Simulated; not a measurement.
## Run report: C2H3F2 (charge +1), single-point calculation

- system: C2H3F2, charge +1
- method: RKS wB97M-V/def2-TZVPP

The geometry comes from this level: PBE0-D4/def2-TZVP.

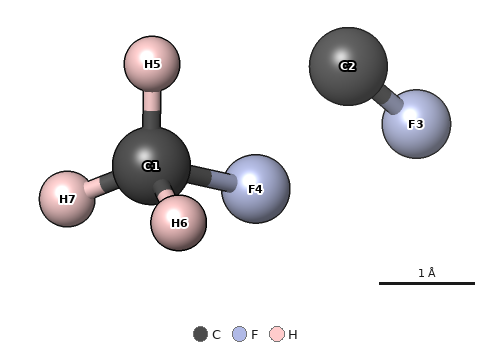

*The input geometry (ball-and-stick view, seen at a tilt; atoms are numbered from 1 in the order of the input).*

### Input
```yaml
crystal:
  periodic: [false, false, false]
  atoms:
    - {symbol: C, position_ang: [-0.699719, 0.569561, -0.417843]}
    - {symbol: C, position_ang: [1.557781, -0.840402, 0.339547]}
    - {symbol: F, position_ang: [1.669666, -1.536702, 1.304383]}
    - {symbol: F, position_ang: [-0.054573, -0.356391, 0.563694]}
    - {symbol: H, position_ang: [0.043985, 0.747894, -1.189285]}
    - {symbol: H, position_ang: [-0.938684, 1.445791, 0.176083]}
    - {symbol: H, position_ang: [-1.565279, 0.011776, -0.760396]}
basis:
  gaussian: {orbitals: def2-TZVPP}
total_charge: 1
hamiltonian: {xc: {name: wB97M-V}}
```

Run as:
```bash
dft run in.yaml --threads 2 --pin off --events-out ev --progress --plain --max-ram 4352MiB
```

### Log
```
Functional definition: wB97M-V
  name "wB97M-V"
  cite "Mardirossian & Head-Gordon, J. Chem. Phys. 144, 214110 (2016) doi:10.1063/1.4952647"
  cite "Becke, J. Chem. Phys. 107, 8554 (1997) doi:10.1063/1.475007"
  cite "Vydrov & Van Voorhis, J. Chem. Phys. 133, 244103 (2010) doi:10.1063/1.3521275"
  # Of w^i u^j: cxij and so on, Table III.
  parameter omega = 0.3/bohr
  parameter cx = 0.15
  parameter cx01 = 1.007
  parameter cx10 = 0.259
  parameter css00 = 0.443
  parameter css04 = -1.437
  parameter css10 = -4.535
  parameter css20 = -3.390
  parameter css43 = 4.278
  parameter cos00 = 1.000
  parameter cos10 = 1.358
  parameter cos20 = 2.924
  parameter cos21 = -8.812
  parameter cos60 = -1.390
  parameter cos61 = 9.142
  parameter b = 6.0
  parameter c = 0.01
  gx(w, u) = 1 - cx + cx01*u + cx10*w
  gss(w, u) = css00 + css04*u^4 + css10*w + css20*w^2 + css43*w^4*u^3
  gos(w, u) = cos00 + cos10*w + (cos20 + cos21*u)*w^2 + (cos60 + cos61*u)*w^6
  exchange = spin_sum(e_x_unif_sr(omega)*gx(b97_w, b97_u_x)) + cx*exact_x_sr(omega) + exact_x_lr(omega)
  correlation = spin_sum(e_c_pw_mod_same_spin*gss(b97_w, b97_u_same))
      + integral(e_c_pw_mod_opposite_spin*gos(b97_w_opposite, b97_u_opposite)) + vv10(b, c)
849 factors; their error is unknown
195 factors; integrals over basis functions are off by at most 1.2e-5 eV
mean field evaluation 1: about -7539.0347 eV, gradient 6.3e1 eV
mean field evaluation 2: about -7536.1421 eV, gradient 8.1e1 eV
mean field evaluation 4: about -7544.8836 eV, gradient 2.6e0 eV
mean field evaluation 8: about -7544.9047 eV, gradient 3.9e-1 eV
mean field evaluation 16: about -7544.9049 eV, gradient 2.1e-5 eV
mean field -7544.90489611 eV, -277.2701408118 hartree, gradient 2.1e-5 eV, S^2 0.000000; 0 other end points of the search recorded, 0 dependent functions left out
reference -7544.90493272 eV, -277.2701421571 hartree; 16, 16 occupied and 150, 150 virtual orbitals, 849 factors
Total energy: -7544.90493272 eV, -277.2701421571 hartree
```

### Results in brief

- outcome: converged
- total energy: −7544.9049 eV
- SCF solution under orbital rotations: stable
- hardware: 2 threads of Arm Neoverse V1, 95 GiB of memory available, shared host
- wall time: 6 s (CPU time 11 s)
- peak memory: 0.35 GiB
